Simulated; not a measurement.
## Where V_P puts its levels in the gap of BP (F-43m)

Aim: at which Fermi levels does V_P in BP (F-43m) change its charge? The model is a cell of 64 host atoms with 1 P taken out.

Program: an electronic-structure code. Level of theory: place-levels on r2SCAN runs: charge-transition levels and formation energies with image-charge correction and potential alignment at the atomic sites; PAW set soft_1. Results are calculated unless marked as measured.

## (1) The structure

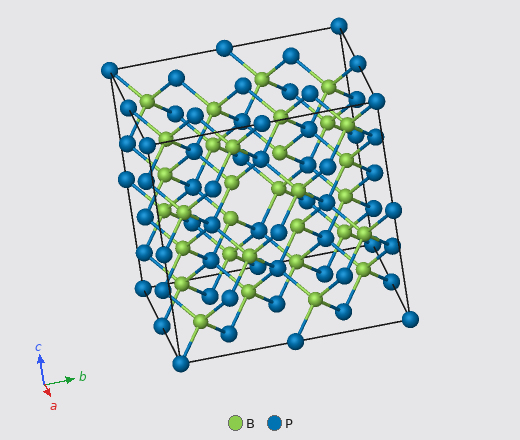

Start, viewed from a free direction; boron green, phosphorus blue. Bonds to atoms that aren't drawn are left out. Some periodic images of atoms are drawn too.

The cell holds 63 atoms: 32 B and 31 P. Cell: a = 9.073 Å, b = 9.073 Å, c = 9.073 Å, α = 90.0°, β = 90.0°, γ = 90.0°. It derives from BP (space group F-43m). Nearest the centre at fractional (0.375, 0.375, 0.625): B26 at 1.96 Å, B41 at 1.96 Å, B12 at 1.96 Å, B56 at 1.96 Å, P14 at 3.21 Å, P13 at 3.21 Å, P15 at 3.21 Å, P7 at 3.21 Å.

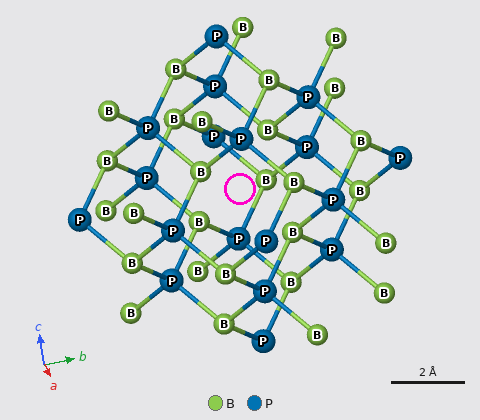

The atoms within 5 Å of the centre. A ring marks the centre wherever it is empty.

Structure file:

```xyz
63
Lattice="9.0727 0.0000 0.0000 0.0000 0.0000 -9.0727 0.0000 9.0727 0.0000" Properties=species:S:1:pos:R:3 pbc="T T T"
B     0.0000    0.0000    0.0000
B     0.0000    2.2682   -2.2682
B     2.2682    2.2682    0.0000
B     2.2682    0.0000   -2.2682
P     1.1341    1.1341   -1.1341
P     1.1341    3.4023   -3.4023
P     3.4023    3.4023   -1.1341
P     3.4023    1.1341   -3.4023
B     0.0000    4.5364    0.0000
B     0.0000    6.8046   -2.2682
B     2.2682    6.8046    0.0000
B     2.2682    4.5364   -2.2682
P     1.1341    5.6705   -1.1341
P     1.1341    7.9386   -3.4023
P     3.4023    7.9386   -1.1341
B     0.0000    0.0000   -4.5364
B     0.0000    2.2682   -6.8046
B     2.2682    2.2682   -4.5364
B     2.2682    0.0000   -6.8046
P     1.1341    1.1341   -5.6705
P     1.1341    3.4023   -7.9386
P     3.4023    3.4023   -5.6705
P     3.4023    1.1341   -7.9386
B     0.0000    4.5364   -4.5364
B     0.0000    6.8046   -6.8046
B     2.2682    6.8046   -4.5364
B     2.2682    4.5364   -6.8046
P     1.1341    5.6705   -5.6705
P     1.1341    7.9386   -7.9386
P     3.4023    7.9386   -5.6705
P     3.4023    5.6705   -7.9386
B     4.5364    0.0000    0.0000
B     4.5364    2.2682   -2.2682
B     6.8046    2.2682    0.0000
B     6.8046    0.0000   -2.2682
P     5.6705    1.1341   -1.1341
P     5.6705    3.4023   -3.4023
P     7.9386    3.4023   -1.1341
P     7.9386    1.1341   -3.4023
B     4.5364    4.5364    0.0000
B     4.5364    6.8046   -2.2682
B     6.8046    6.8046    0.0000
B     6.8046    4.5364   -2.2682
P     5.6705    5.6705   -1.1341
P     5.6705    7.9386   -3.4023
P     7.9386    7.9386   -1.1341
P     7.9386    5.6705   -3.4023
B     4.5364    0.0000   -4.5364
B     4.5364    2.2682   -6.8046
B     6.8046    2.2682   -4.5364
B     6.8046    0.0000   -6.8046
P     5.6705    1.1341   -5.6705
P     5.6705    3.4023   -7.9386
P     7.9386    3.4023   -5.6705
P     7.9386    1.1341   -7.9386
B     4.5364    4.5364   -4.5364
B     4.5364    6.8046   -6.8046
B     6.8046    6.8046   -4.5364
B     6.8046    4.5364   -6.8046
P     5.6705    5.6705   -5.6705
P     5.6705    7.9386   -7.9386
P     7.9386    7.9386   -5.6705
P     7.9386    5.6705   -7.9386
```

Known beforehand: the electronic dielectric constant, 9.31, and the static one, 9.42, computed on the host (DFPT, PBEsol, on the r2SCAN cell), and a cell off the functional's own equilibrium shifts the ionic part.

The cell's shortest repeat is 9.1 Å.

## (2) What was run first

A transition level is the Fermi level at which two charge states cost the same, so each charge needs its own total energy, at its own relaxed structure.

Each atom starts 0.05 Å or so off its site in a random direction: a symmetric start keeps its symmetry, and would miss off-centre moves and Jahn–Teller distortions. Forces are taken at one point at (¼, ¼, ¼). The cell holds 1 electron more than the neutral one, with a uniform background that keeps it neutral on the whole.

The sampling was tested on the host first: at the k-points planned (1x1x1 shifted 0.25 0.25 0.25) its energy lies 0.000 eV an atom from the dense-mesh value, under the bound of 0.02 eV set for this test; that bounds the host's error, not the defect's.

One of the inputs; charge, spin and start change from state to state.

qm1.relax/input.yaml

```yaml
crystal:
  lattice:
    - [4.53637082, 0.0, 0.0]
    - [0.0, 0.0, -4.53637082]
    - [0.0, 4.53637082, 0.0]
  atoms:
    - { symbol: B, position: [0.0, 0.0, 0.0] }
    - { symbol: B, position: [0.0, 0.5, 0.5] }
    - { symbol: B, position: [0.5, 0.0, 0.5] }
    - { symbol: B, position: [0.5, 0.5, 0.0] }
    - { symbol: P, position: [0.25, 0.25, 0.25] }
    - { symbol: P, position: [0.25, 0.75, 0.75] }
    - { symbol: P, position: [0.75, 0.25, 0.75] }
    - { symbol: P, position: [0.75, 0.75, 0.25] }
  supercell: [2, 2, 2]
  defects: [{ vacancy: 15 }]
total_charge: -1
basis:
  ecutwfc: 500
  xc_grid: 2
hamiltonian:
  xc: r2scan
  pseudopotentials: { kind: paw, paw: { folder: soft_1 } }
kpoints:
  mp_grid: { grid: [1, 1, 1], shift: [0.25, 0.25, 0.25] }
scf:
  occupations: { method: fixed }
  max_iter: 60
output:
  forces: true
  charged_corrections: { epsilon: 9.31, static_epsilon: 9.42 }
relax:
  f_tol: 0.02
  max_steps: 80
  random_displacement: { amplitude: 0.05, seed: 8444 }
checkpoint:
  write: "../qm1.relax.run"
  compress: false
  write_wavefunctions: true
  write_every: 100000
```

Launch:

```console
$ dft run input.yaml --threads 4 --pin off --max-ram 7536MiB --backend cpu --events-out ev --progress --plain --runs-dir out
```

Defect states can disperse in a cell of this size, so the energy is taken again at a 2×2×2 shifted mesh, on the relaxed structure.

The run of this state that the levels use, under r2SCAN:

qm1.point/input.yaml

```yaml
crystal:
  checkpoint: "../qm1.relax.run"
  host: checkpoint
total_charge: -1
basis:
  ecutwfc: 500
  xc_grid: 2
hamiltonian:
  xc: r2scan
  pseudopotentials: { kind: paw, paw: { folder: soft_1 } }
kpoints:
  mp_grid: { grid: [2, 2, 2], shift: [0.5, 0.5, 0.5] }
scf:
  occupations: { method: fermi_dirac, width: 0.01 }
  max_iter: 60
output:
  forces: true
  eigenvalues: true
  charged_corrections:
    epsilon: 9.31
    static_epsilon: 9.42
    defect_position: [0.375, 0.375, 0.625]
  eigenstates: { localisation: true }
  populations: true
  band_densities: [{ bands: [v1, v1] }, { bands: [c1, c1] }]
  write_density: true
  write_potential: true
  volumetric_format: npy
checkpoint:
  read: "../qm1.relax.run"
  write: "../qm1.point.run"
  compress: false
  write_wavefunctions: false
  write_every: 100000
```

Relaxations under r2SCAN at one point at (¼, ¼, ¼); times on 4 threads of Arm Neoverse V1, shared host:

```
charge  moment (μB)  occupations    outcome  steps  largest displacement against the far atoms (Å)     time
    −1            0        fixed  converged      7                                            0.15  1.7 min
     0            1        fixed  converged      5                                            0.19  3.4 min
    +1            0        fixed  converged      5                                            0.22     63 s
    +2            1        fixed  converged      8                                            0.34  3.8 min
    +3            0        fixed  converged     12                                            0.39  2.1 min
    −1            2        fixed  converged      5                                            0.17  2.6 min
    +3            2        fixed  converged     11                                            0.34  5.7 min
```

Single points under r2SCAN at a 2×2×2 shifted mesh; times on 4 threads of Arm Neoverse V1, shared host:

```
charge  moment (μB)  occupations    outcome     time
    −1            0  fermi-dirac  converged     75 s
     0            1  fermi-dirac  converged  3.6 min
    +1            0  fermi-dirac  converged     70 s
    +2            1  fermi-dirac  converged  3.2 min
    +3            0  fermi-dirac  converged     62 s
    −1            2  fermi-dirac  converged  3.1 min
    +3            2  fermi-dirac  converged  3.7 min
```

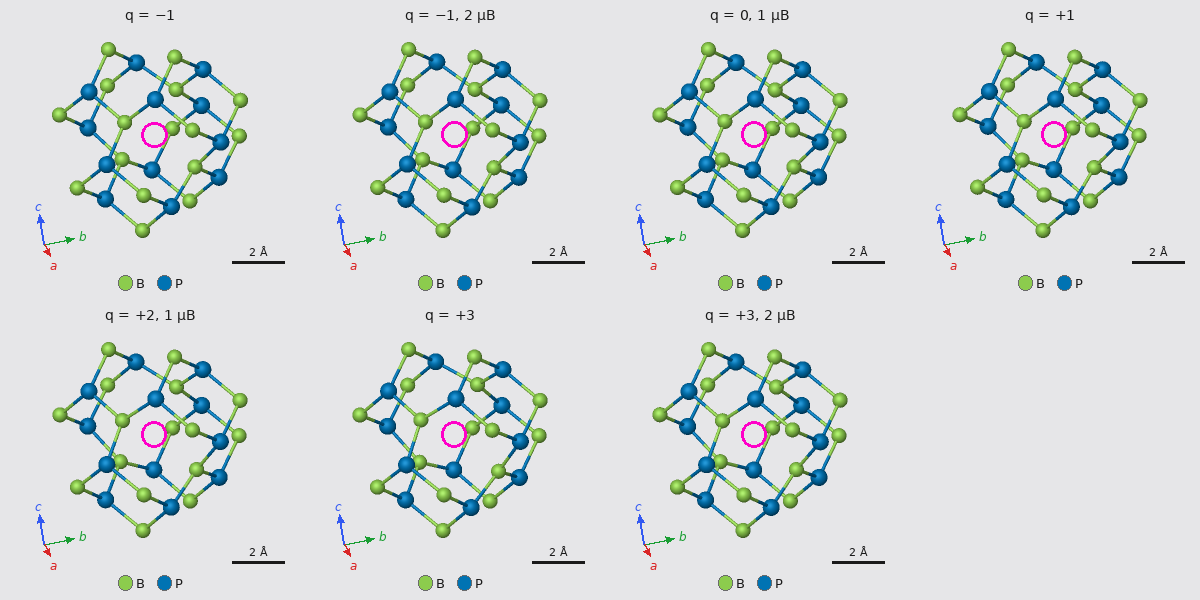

The structures near the centre after relaxation with r2SCAN, by charge. A ring marks the centre wherever it is empty.

Distances (Å) from the ideal centre to the nearest atoms after relaxation with r2SCAN:

```
charge  moment (μB)      1.      2.      3.      4.      5.      6.
    −1            0  B 2.03  B 2.10  B 2.11  B 2.11  P 3.16  P 3.16
    −1            2  B 2.04  B 2.10  B 2.11  B 2.13  P 3.17  P 3.17
     0            1  B 2.08  B 2.09  B 2.09  B 2.15  P 3.17  P 3.17
    +1            0  B 2.10  B 2.11  B 2.11  B 2.18  P 3.18  P 3.18
    +2            1  B 2.23  B 2.24  B 2.24  B 2.31  P 3.20  P 3.20
    +3            0  B 2.34  B 2.35  B 2.35  B 2.36  P 3.22  P 3.22
    +3            2  B 2.22  B 2.23  B 2.23  B 2.31  P 3.20  P 3.21
```

[end of part 1 of 2]

[Logs are printed without paths, hosts, clocks, repeated set-up lines and the standing remarks that a program may print on its own settings, such as how far it seeks lower states.]

[Hosts, paths, dates, database ids (printed as entryN), source tags and the programs' standing remarks are cut or masked in the printed files.]

[Where a table of states has a column of steps, it counts the stored structures, which are thinned; the runs took as many ionic steps or more.]

[A defect's name tells the site on which it was built; relaxed atoms can leave that site.]

[For some hosts the program warned that the k-mesh of the response run may be too coarse for force constants and the static dielectric constant; such warnings are not shown here.]
